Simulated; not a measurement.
# Bands of KTaO₃ along high-symmetry lines

KTaO₃ (space group Pm3̄m, No. 221); a = 3.988 Å. The plot shows bands taken from an r²SCAN calculation by the program (a plane-wave cutoff of 500 eV and 6 × 6 × 6 k-points). Dots are the computed points. Zero is the top of the valence band.

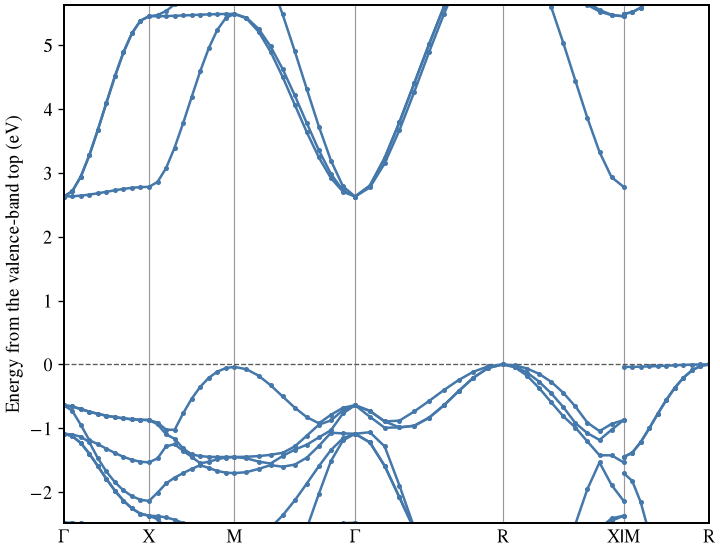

## Read from the plot

1. Where on the path does the valence band peak?
2. Where does the lowest empty state lie?
3. Is the gap on this path direct, and how large is it?

## Answers

1. At R.
2. At Γ.
3. Indirect, 2.63 eV; the smallest vertical gap is 3.27 eV.

The run leaves out spin–orbit coupling, which for Ta splits and shifts bands noticeably.

Cost of the run (SCF, optical response and bands, r2SCAN, KTaO3, 5 atoms, k-mesh 6×6×6, cutoff 500 eV, dense mesh 8×8×8): 8.1 s of wall time on 4 threads of AMD EPYC 9R45 (Zen 5), shared host.
